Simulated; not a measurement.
**Geometry relaxation of CH3ClF3NW**

System: CH3ClF3NW, SMILES C[N]=[W]([F])([F])([F])[Cl].
Method: RKS PBE0-D4/def2-TZVP.

The geometry: PBE-D4/def2-SVP start. Figures and captions count atoms from 1; the log counts them from 0 in places.

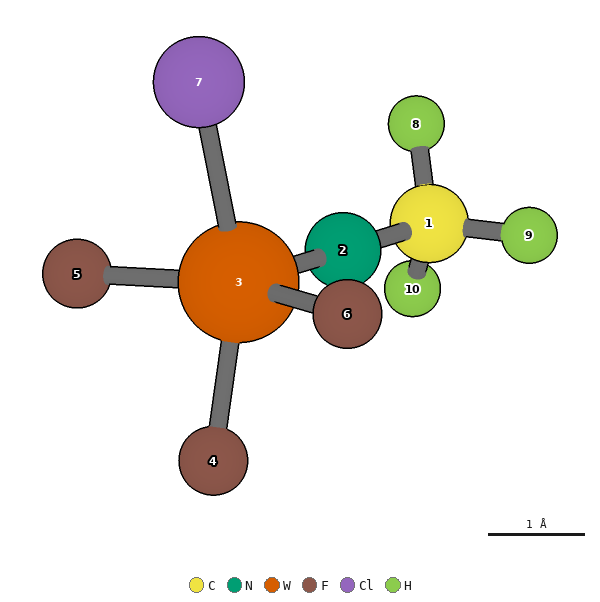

Figure 1. The starting structure (ball-and-stick view, seen at a tilt; atoms are numbered from 1 in the order of the input). Sticks mark near contacts.

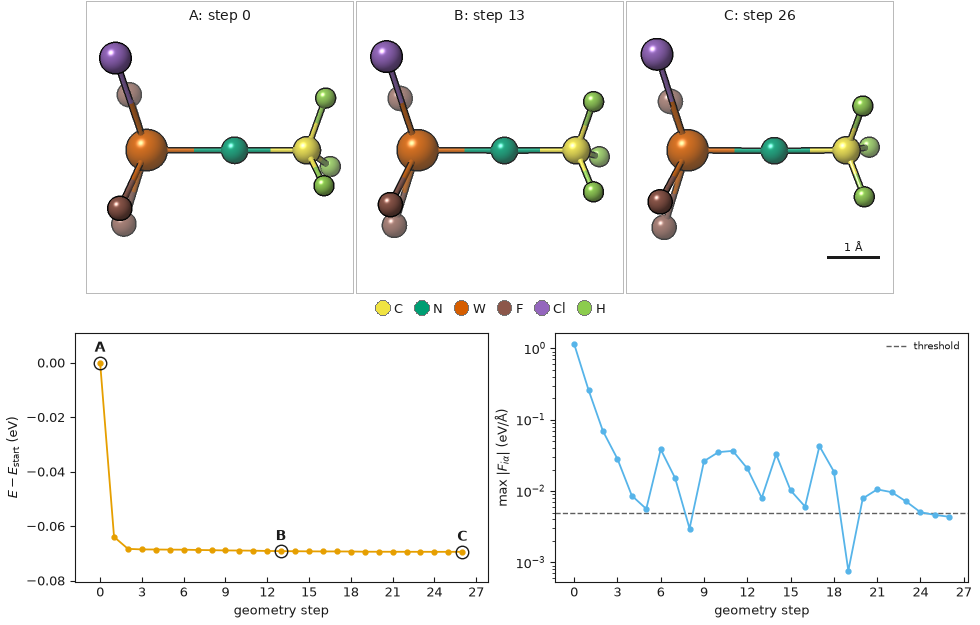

Figure 2. Frames of the relaxation (ball-and-stick view, seen at a tilt) above the curves, on which the letters mark them (the first geometry is step 0 here and step 1 in the log).

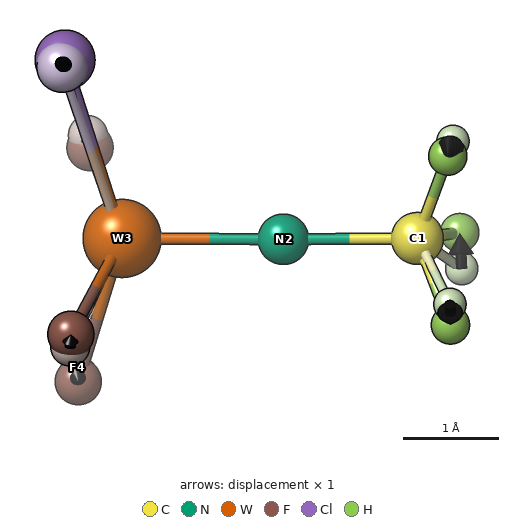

Figure 3. Start (faint) and end (solid) with the displacements as black arrows, at true length (ball-and-stick view, seen at a tilt). The two geometries are laid on each other by the best rigid fit. The largest moves after the best rigid fit, 0.38 Å, are those of H8 and H10. Largest moves by element: H 0.38 Å, Cl 0.17 Å, F 0.15 Å, W 0.02 Å, N 0.01 Å, C 0.01 Å. Among the contacts that change: W3–Cl7 2.322 → 2.297 Å, N2–W3 1.725 → 1.701 Å, W3–F4 1.892 → 1.869 Å, C1–H10 1.111 → 1.093 Å. Over 26 geometry steps the energy falls by 0.069 eV. Largest force component: 1.2 eV/Å at the start, 0.0044 eV/Å at the end. (Atoms are counted from 1 in the order of the input.)

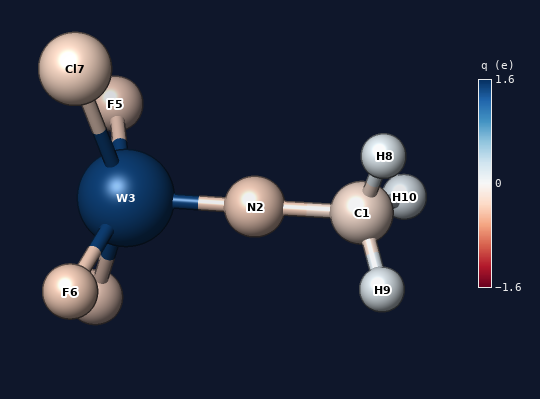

Figure 4. Mulliken charges, as the colour of each atom (ball-and-stick view, seen at a tilt; atoms are numbered from 1 in the order of the input; Mulliken charges depend strongly on the basis). By element: C −0.25, N −0.35, W +1.49, F −0.36 to −0.35, Cl −0.31 and H +0.16 e.

These pictures come from the run below.

Input
```yaml
crystal:
  periodic: [false, false, false]
  atoms:
    - {symbol: C, position_ang: [0.517925, -1.718368, -0.064195]}
    - {symbol: N, position_ang: [0.080574, -0.370907, -0.017899]}
    - {symbol: W, position_ang: [-0.440046, 1.272303, 0.047053]}
    - {symbol: F, position_ang: [-2.330476, 1.215521, -0.003427]}
    - {symbol: F, position_ang: [-0.562415, 1.765689, -1.771523]}
    - {symbol: F, position_ang: [-0.653446, 1.586698, 1.896399]}
    - {symbol: Cl, position_ang: [1.554103, 2.456283, 0.153203]}
    - {symbol: H, position_ang: [1.544197, -1.773807, -0.487346]}
    - {symbol: H, position_ang: [0.531074, -2.160218, 0.955255]}
    - {symbol: H, position_ang: [-0.158391, -2.324294, -0.704619]}
basis:
  gaussian: {orbitals: def2-TZVP}
hamiltonian: {xc: pbe0, dispersion: d4}
relax: {f_tol: 0.005, max_steps: 150}
```

Run as:
```bash
dft run in.yaml --threads 4 --pin off --events-out ev --progress --plain --max-ram 11315MiB
```

Output
```
Functional definition: PBE0
  name "PBE0"
  cite "Adamo & Barone, J. Chem. Phys. 110, 6158 (1999) doi:10.1063/1.478522"
  cite "Perdew, Burke & Ernzerhof, Phys. Rev. Lett. 77, 3865 (1996) doi:10.1103/PhysRevLett.77.3865"
  parent pbe
  parameter a = 0.25
  parameter kappa = 0.804
  parameter beta = 0.06672455060314922
  exchange = (1 - a)*pbe_x(kappa = kappa, mu = beta*pi^2/3) + a*exact_x
  correlation = pbe_c(beta = beta)
1603 factors; their error is unknown
mean field evaluation 1: about -25053.5670 eV, gradient 9.8e1 eV
mean field evaluation 2: about -24883.5234 eV, gradient 3.0e2 eV
mean field evaluation 4: about -25068.8197 eV, gradient 3.6e1 eV
mean field evaluation 8: about -25071.2834 eV, gradient 1.8e-1 eV
mean field evaluation 16: about -25071.3641 eV, gradient 2.8e-3 eV
mean field -25071.36413610 eV, -921.3556380208 hartree, gradient 4.8e-5 eV, S^2 0.000000; 0 other end points of the search recorded, 0 dependent functions left out
the calculation of the forces begins
reference -25071.36416975 eV, -921.3556392574 hartree; 37, 37 occupied and 213, 213 virtual orbitals, 1603 factors
relax step   1: F+E_penalty+E_count = -25071.59305219 eV  Δ(F+E_penalty+E_count) = +0.000e0 eV  max|allowed force component| = 1.155e0 eV/Å  Δτ_max = 0.0000 Å  (33 SCF iters, accepted)
these checks for a lower state are left out or cut short: starts, cluster_reference, orbital_swaps, neighbouring_geometries, increment
1603 factors; their error is unknown
mean field -25071.42517059 eV, -921.3578809968 hartree, gradient 1.2e-5 eV, S^2 0.000000; 0 other end points of the search recorded, 0 dependent functions left out
[... from here on the field's lines of each further geometry are left out, up to the last ...]
relax step   2: F+E_penalty+E_count = -25071.65699297 eV  Δ(F+E_penalty+E_count) = -6.394e-2 eV  max|allowed force component| = 2.610e-1 eV/Å  Δτ_max = 0.0466 Å  (34 SCF iters, accepted)
relax step   3: F+E_penalty+E_count = -25071.66137643 eV  Δ(F+E_penalty+E_count) = -4.383e-3 eV  max|allowed force component| = 6.907e-2 eV/Å  Δτ_max = 0.0177 Å  (36 SCF iters, accepted)
relax step   4: F+E_penalty+E_count = -25071.66158488 eV  Δ(F+E_penalty+E_count) = -2.084e-4 eV  max|allowed force component| = 2.833e-2 eV/Å  Δτ_max = 0.0046 Å  (37 SCF iters, accepted)
relax step   5: F+E_penalty+E_count = -25071.66161650 eV  Δ(F+E_penalty+E_count) = -3.162e-5 eV  max|allowed force component| = 8.617e-3 eV/Å  Δτ_max = 0.0036 Å  (38 SCF iters, accepted)
relax step   6: F+E_penalty+E_count = -25071.66165995 eV  Δ(F+E_penalty+E_count) = -4.345e-5 eV  max|allowed force component| = 5.624e-3 eV/Å  Δτ_max = 0.0114 Å  (37 SCF iters, accepted)
relax step   7: F+E_penalty+E_count = -25071.66168457 eV  Δ(F+E_penalty+E_count) = -2.463e-5 eV  max|allowed force component| = 3.836e-2 eV/Å  Δτ_max = 0.0480 Å  (34 SCF iters, accepted)
relax step   8: F+E_penalty+E_count = -25071.66178563 eV  Δ(F+E_penalty+E_count) = -1.011e-4 eV  max|allowed force component| = 1.518e-2 eV/Å  Δτ_max = 0.0041 Å  (38 SCF iters, accepted)
relax step   9: F+E_penalty+E_count = -25071.66186141 eV  Δ(F+E_penalty+E_count) = -7.578e-5 eV  max|allowed force component| = 2.985e-3 eV/Å  Δτ_max = 0.0101 Å  (37 SCF iters, accepted)
relax step  10: F+E_penalty+E_count = -25071.66196001 eV  Δ(F+E_penalty+E_count) = -9.859e-5 eV  max|allowed force component| = 2.625e-2 eV/Å  Δτ_max = 0.0442 Å  (34 SCF iters, accepted)
relax step  11: F+E_penalty+E_count = -25071.66199001 eV  Δ(F+E_penalty+E_count) = -3.001e-5 eV  max|allowed force component| = 3.511e-2 eV/Å  Δτ_max = 0.0250 Å  (36 SCF iters, accepted)
relax step  12: F+E_penalty+E_count = -25071.66205212 eV  Δ(F+E_penalty+E_count) = -6.211e-5 eV  max|allowed force component| = 3.657e-2 eV/Å  Δτ_max = 0.0193 Å  (36 SCF iters, accepted)
relax step  13: F+E_penalty+E_count = -25071.66214554 eV  Δ(F+E_penalty+E_count) = -9.342e-5 eV  max|allowed force component| = 2.074e-2 eV/Å  Δτ_max = 0.0072 Å  (37 SCF iters, accepted)
relax step  14: F+E_penalty+E_count = -25071.66222221 eV  Δ(F+E_penalty+E_count) = -7.668e-5 eV  max|allowed force component| = 8.018e-3 eV/Å  Δτ_max = 0.0216 Å  (36 SCF iters, accepted)
relax step  15: F+E_penalty+E_count = -25071.66224895 eV  Δ(F+E_penalty+E_count) = -2.674e-5 eV  max|allowed force component| = 3.263e-2 eV/Å  Δτ_max = 0.0447 Å  (35 SCF iters, accepted)
relax step  16: F+E_penalty+E_count = -25071.66229566 eV  Δ(F+E_penalty+E_count) = -4.671e-5 eV  max|allowed force component| = 1.022e-2 eV/Å  Δτ_max = 0.0082 Å  (37 SCF iters, accepted)
relax step  17: F+E_penalty+E_count = -25071.66232592 eV  Δ(F+E_penalty+E_count) = -3.026e-5 eV  max|allowed force component| = 6.067e-3 eV/Å  Δτ_max = 0.0114 Å  (37 SCF iters, accepted)
relax step  18: F+E_penalty+E_count = -25071.66232867 eV  Δ(F+E_penalty+E_count) = -2.746e-6 eV  max|allowed force component| = 4.259e-2 eV/Å  Δτ_max = 0.0577 Å  (35 SCF iters, accepted)
relax step  19: F+E_penalty+E_count = -25071.66235232 eV  Δ(F+E_penalty+E_count) = -2.365e-5 eV  max|allowed force component| = 1.875e-2 eV/Å  Δτ_max = 0.0084 Å  (38 SCF iters, accepted)
relax step  20: F+E_penalty+E_count = -25071.66242380 eV  Δ(F+E_penalty+E_count) = -7.148e-5 eV  max|allowed force component| = 7.646e-4 eV/Å  Δτ_max = 0.0050 Å  (38 SCF iters, accepted)
relax step  21: F+E_penalty+E_count = -25071.66243583 eV  Δ(F+E_penalty+E_count) = -1.203e-5 eV  max|allowed force component| = 7.876e-3 eV/Å  Δτ_max = 0.0142 Å  (38 SCF iters, accepted)
relax step  22: F+E_penalty+E_count = -25071.66244462 eV  Δ(F+E_penalty+E_count) = -8.789e-6 eV  max|allowed force component| = 1.055e-2 eV/Å  Δτ_max = 0.0134 Å  (38 SCF iters, accepted)
relax step  23: F+E_penalty+E_count = -25071.66245313 eV  Δ(F+E_penalty+E_count) = -8.505e-6 eV  max|allowed force component| = 9.650e-3 eV/Å  Δτ_max = 0.0112 Å  (37 SCF iters, accepted)
relax step  24: F+E_penalty+E_count = -25071.66246193 eV  Δ(F+E_penalty+E_count) = -8.804e-6 eV  max|allowed force component| = 7.156e-3 eV/Å  Δτ_max = 0.0128 Å  (37 SCF iters, accepted)
relax step  25: F+E_penalty+E_count = -25071.66246722 eV  Δ(F+E_penalty+E_count) = -5.294e-6 eV  max|allowed force component| = 5.049e-3 eV/Å  Δτ_max = 0.0104 Å  (38 SCF iters, accepted)
relax step  26: F+E_penalty+E_count = -25071.66246977 eV  Δ(F+E_penalty+E_count) = -2.542e-6 eV  max|allowed force component| = 4.630e-3 eV/Å  Δτ_max = 0.0118 Å  (38 SCF iters, accepted)
the calculation of the forces begins
reference -25071.43103777 eV, -921.3580966117 hartree; 37, 37 occupied and 213, 213 virtual orbitals, 1603 factors
relax step  27: F+E_penalty+E_count = -25071.66246679 eV  Δ(F+E_penalty+E_count) = +2.973e-6 eV  max|allowed force component| = 4.361e-3 eV/Å  Δτ_max = 0.0089 Å  (37 SCF iters, accepted)
1603 factors; their error is unknown
mean field evaluation 224: about -25071.4310 eV, gradient 5.6e-5 eV
mean field -25071.43100416 eV, -921.3580953767 hartree, gradient 3.6e-5 eV, S^2 0.000000; 1 other end points of the search recorded, 0 dependent functions left out
the calculation of the forces begins
reference -25071.43103777 eV, -921.3580966117 hartree; 37, 37 occupied and 213, 213 virtual orbitals, 1603 factors
Total energy: -25071.66250040 eV, -921.3666027064 hartree
Atom 0 at     0.514231    -1.711432    -0.064734 Å, force     0.001410    -0.002522     0.000234 eV/Å
Atom 1 at     0.073526    -0.368698    -0.011159 Å, force     0.000382    -0.000012    -0.001145 eV/Å
Atom 2 at    -0.436056     1.253140     0.051550 Å, force    -0.000202    -0.000811     0.002316 eV/Å
Atom 3 at    -2.302526     1.205219     0.143219 Å, force     0.000338     0.000247     0.000874 eV/Å
Atom 4 at    -0.690118     1.704495    -1.740993 Å, force     0.002845     0.000904     0.000088 eV/Å
Atom 5 at    -0.509907     1.621197     1.879278 Å, force    -0.002662    -0.001339     0.001402 eV/Å
Atom 6 at     1.532000     2.434848    -0.017385 Å, force    -0.000349     0.000279    -0.004092 eV/Å
Atom 7 at     1.606531    -1.735140    -0.115596 Å, force    -0.004361    -0.000266     0.000244 eV/Å
Atom 8 at     0.188695    -2.249417     0.829383 Å, force     0.001161     0.001822    -0.003359 eV/Å
Atom 9 at     0.106723    -2.205313    -0.950662 Å, force     0.001437     0.001697     0.003437 eV/Å
Dipole moment:     0.271308    -0.739391    -0.031094 e Å
```

Trajectory as extended XYZ (Å, eV, eV/Å), 10 of the 27 frames kept, from step=1 to step=27
```
10
Properties=species:S:1:pos:R:3:forces:R:3 step=1 energy=-25071.59305
C     0.5179   -1.7184   -0.0642    0.1407  -0.4394  -0.0100
N     0.0806   -0.3709   -0.0179   -0.3638   1.1555   0.0468
W    -0.4400    1.2723    0.0471    0.0539  -1.0157  -0.0505
F    -2.3305    1.2155   -0.0034    0.7375   0.0507   0.0218
F    -0.5624    1.7657   -1.7715    0.0521  -0.1587   0.7270
F    -0.6534    1.5867    1.8964    0.0890  -0.0871  -0.7331
Cl    1.5541    2.4563    0.1532   -0.4705  -0.2432  -0.0236
H     1.5442   -1.7738   -0.4873   -0.5219   0.0932   0.2083
H     0.5311   -2.1602    0.9553   -0.0279   0.2824  -0.4990
H    -0.1584   -2.3243   -0.7046    0.3109   0.3622   0.3123
10
Properties=species:S:1:pos:R:3:forces:R:3 step=4 energy=-25071.66159
C     0.5149   -1.7111   -0.0638    0.0074  -0.0283  -0.0007
N     0.0782   -0.3674   -0.0176   -0.0098   0.0276   0.0011
W    -0.4343    1.2536    0.0463   -0.0098  -0.0088  -0.0004
F    -2.3026    1.2076    0.0006    0.0085  -0.0018   0.0004
F    -0.5574    1.7483   -1.7490    0.0002  -0.0011   0.0063
F    -0.6406    1.5737    1.8732    0.0015   0.0001  -0.0066
Cl    1.5298    2.4387    0.1476    0.0042   0.0023  -0.0001
H     1.5280   -1.7554   -0.4725    0.0024   0.0050  -0.0002
H     0.5166   -2.1410    0.9411   -0.0020   0.0026   0.0032
H    -0.1495   -2.2982   -0.7030   -0.0026   0.0026  -0.0030
10
Properties=species:S:1:pos:R:3:forces:R:3 step=7 energy=-25071.66168
C     0.5153   -1.7123   -0.0638   -0.0113  -0.0099  -0.0033
N     0.0740   -0.3689   -0.0159    0.0245  -0.0190   0.0003
W    -0.4349    1.2530    0.0474   -0.0197   0.0282   0.0003
F    -2.3036    1.2027    0.0240    0.0042   0.0027   0.0004
F    -0.5808    1.7462   -1.7462    0.0030  -0.0080   0.0007
F    -0.6207    1.5877    1.8735    0.0050  -0.0075  -0.0015
Cl    1.5351    2.4326    0.1194   -0.0056  -0.0061   0.0001
H     1.5512   -1.7453   -0.4156   -0.0363  -0.0040   0.0138
H     0.4602   -2.1608    0.9326    0.0046   0.0096  -0.0384
H    -0.1126   -2.2858   -0.7525    0.0315   0.0140   0.0274
10
Properties=species:S:1:pos:R:3:forces:R:3 step=10 energy=-25071.66196
C     0.5146   -1.7111   -0.0638    0.0128  -0.0208  -0.0031
N     0.0754   -0.3677   -0.0157   -0.0088   0.0008  -0.0005
W    -0.4359    1.2537    0.0476    0.0093  -0.0122   0.0018
F    -2.3046    1.2095    0.0439    0.0014  -0.0021   0.0014
F    -0.5981    1.7337   -1.7485    0.0022   0.0041   0.0055
F    -0.6005    1.5869    1.8763   -0.0041   0.0020  -0.0028
Cl    1.5325    2.4354    0.0983   -0.0012   0.0027  -0.0055
H     1.5656   -1.7420   -0.3675   -0.0263  -0.0010   0.0088
H     0.4142   -2.1754    0.9214    0.0006   0.0112  -0.0229
H    -0.0801   -2.2741   -0.7891    0.0140   0.0153   0.0174
10
Properties=species:S:1:pos:R:3:forces:R:3 step=13 energy=-25071.66215
C     0.5144   -1.7114   -0.0640    0.0062  -0.0207  -0.0005
N     0.0766   -0.3677   -0.0155   -0.0029   0.0046   0.0005
W    -0.4349    1.2535    0.0483   -0.0032   0.0011   0.0009
F    -2.3036    1.2074    0.0632    0.0023  -0.0020   0.0008
F    -0.6161    1.7284   -1.7474    0.0037   0.0014   0.0069
F    -0.5828    1.5926    1.8773   -0.0009   0.0002  -0.0044
Cl    1.5319    2.4387    0.0757   -0.0006  -0.0012  -0.0042
H     1.5778   -1.7412   -0.3191   -0.0143   0.0017   0.0042
H     0.3677   -2.1900    0.9082    0.0014   0.0072  -0.0136
H    -0.0477   -2.2612   -0.8239    0.0081   0.0077   0.0093
10
Properties=species:S:1:pos:R:3:forces:R:3 step=15 energy=-25071.66225
C     0.5144   -1.7116   -0.0641    0.0022  -0.0183  -0.0032
N     0.0762   -0.3677   -0.0148    0.0005  -0.0053   0.0024
W    -0.4353    1.2534    0.0495   -0.0019   0.0049  -0.0020
F    -2.3036    1.2012    0.0887    0.0033   0.0029  -0.0001
F    -0.6408    1.7256   -1.7439    0.0008  -0.0036   0.0012
F    -0.5611    1.6045    1.8777    0.0032  -0.0024  -0.0015
Cl    1.5348    2.4345    0.0445   -0.0047  -0.0006   0.0014
H     1.5920   -1.7379   -0.2545   -0.0326  -0.0021   0.0064
H     0.3081   -2.2089    0.8882    0.0084   0.0117  -0.0318
H    -0.0016   -2.2441   -0.8685    0.0207   0.0128   0.0272
10
Properties=species:S:1:pos:R:3:forces:R:3 step=18 energy=-25071.66233
C     0.5139   -1.7119   -0.0643    0.0188  -0.0209  -0.0048
N     0.0742   -0.3686   -0.0134   -0.0006  -0.0037   0.0010
W    -0.4355    1.2531    0.0509   -0.0053   0.0046  -0.0023
F    -2.3033    1.2059    0.1120    0.0036  -0.0004  -0.0018
F    -0.6602    1.7161   -1.7426   -0.0061  -0.0031  -0.0029
F    -0.5390    1.6087    1.8796    0.0059   0.0015  -0.0024
Cl    1.5324    2.4367    0.0159   -0.0003  -0.0034   0.0085
H     1.6007   -1.7347   -0.1950   -0.0426  -0.0058   0.0060
H     0.2560   -2.2270    0.8658    0.0093   0.0138  -0.0332
H     0.0440   -2.2293   -0.9061    0.0172   0.0173   0.0320
10
Properties=species:S:1:pos:R:3:forces:R:3 step=21 energy=-25071.66244
C     0.5142   -1.7115   -0.0644    0.0023  -0.0059  -0.0007
N     0.0735   -0.3687   -0.0128    0.0011   0.0004   0.0000
W    -0.4360    1.2531    0.0507   -0.0015   0.0015   0.0000
F    -2.3036    1.2065    0.1168    0.0010  -0.0004  -0.0001
F    -0.6651    1.7133   -1.7430   -0.0012  -0.0005   0.0000
F    -0.5343    1.6112    1.8793    0.0005   0.0002  -0.0010
Cl    1.5326    2.4352    0.0122    0.0004  -0.0007   0.0010
H     1.6014   -1.7345   -0.1833   -0.0079  -0.0005   0.0012
H     0.2466   -2.2304    0.8598    0.0018   0.0026  -0.0065
H     0.0537   -2.2252   -0.9124    0.0035   0.0034   0.0060
10
Properties=species:S:1:pos:R:3:forces:R:3 step=24 energy=-25071.66246
C     0.5143   -1.7113   -0.0646    0.0000  -0.0070   0.0000
N     0.0729   -0.3688   -0.0117    0.0019   0.0008  -0.0004
W    -0.4362    1.2531    0.0513   -0.0011   0.0003   0.0000
F    -2.3032    1.2066    0.1312    0.0004  -0.0002  -0.0001
F    -0.6785    1.7082   -1.7420    0.0000   0.0000   0.0017
F    -0.5212    1.6163    1.8796    0.0001   0.0002  -0.0014
Cl    1.5325    2.4344   -0.0044   -0.0003  -0.0001   0.0000
H     1.6048   -1.7339   -0.1465   -0.0072  -0.0005   0.0007
H     0.2151   -2.2411    0.8437    0.0025   0.0034  -0.0068
H     0.0825   -2.2144   -0.9338    0.0037   0.0030   0.0062
10
Properties=species:S:1:pos:R:3:forces:R:3 step=27 energy=-25071.66247
C     0.5142   -1.7114   -0.0647    0.0014  -0.0025   0.0002
N     0.0735   -0.3687   -0.0112    0.0004   0.0000  -0.0011
W    -0.4361    1.2531    0.0515   -0.0002  -0.0008   0.0023
F    -2.3025    1.2052    0.1432    0.0003   0.0002   0.0009
F    -0.6901    1.7045   -1.7410    0.0028   0.0009   0.0001
F    -0.5099    1.6212    1.8793   -0.0027  -0.0013   0.0014
Cl    1.5320    2.4348   -0.0174   -0.0003   0.0003  -0.0041
H     1.6065   -1.7351   -0.1156   -0.0044  -0.0003   0.0002
H     0.1887   -2.2494    0.8294    0.0012   0.0018  -0.0034
H     0.1067   -2.2053   -0.9507    0.0014   0.0017   0.0034
```

Key numbers

| quantity | value |
| --- | --- |
| outcome | converged |
| total energy | −25071.6625 eV |
| mean-field energy | −25071.4310 eV |
| dispersion energy | −0.2315 eV |
| SCF solution under orbital rotations | stable |
| largest force (length of the vector) at the end | 0.004 eV/Å |
| dipole moment | 3.79 D |
| hardware | 4 threads of Arm Neoverse V1, 23 GiB of memory available, shared host |
| wall time | 3 min (CPU time 11 min) |
| peak memory | 0.85 GiB |
